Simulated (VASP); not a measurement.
# Infrared lines of BiTeBr

BiTeBr (space group P3m1, No. 156), with a = 4.265 Å and c = 6.536 Å. The modes were computed with PBEsol in VASP (6 × 6 × 4 k-points), at the computed lattice constants. Each line is drawn with a width of 4 cm⁻¹, chosen for the plot; the lines are those of transverse modes, and the longitudinal ones of polar modes lie higher.

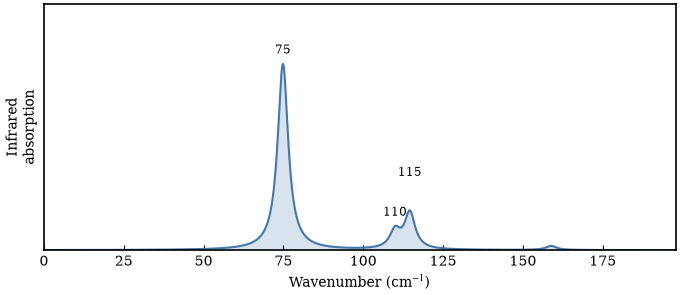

**At which wavenumber is the strongest infrared line?** 74.8 cm⁻¹.

**How many lines does the infrared spectrum show, counting those above 3 % of the strongest?** Three, although there are 6 optical modes at the zone centre.

Its layers are held together partly by dispersion forces, which PBEsol leaves out, so spacings and soft modes between them are uncertain.

The run (VASP, DFPT phonons and dielectric response, PBEsol, BiTeBr, 3 atoms, k-mesh 6×6×4, cutoff 450 eV) took 5.9 min on 2 MPI ranks of Intel Xeon 6975P-C (Granite Rapids), shared host.
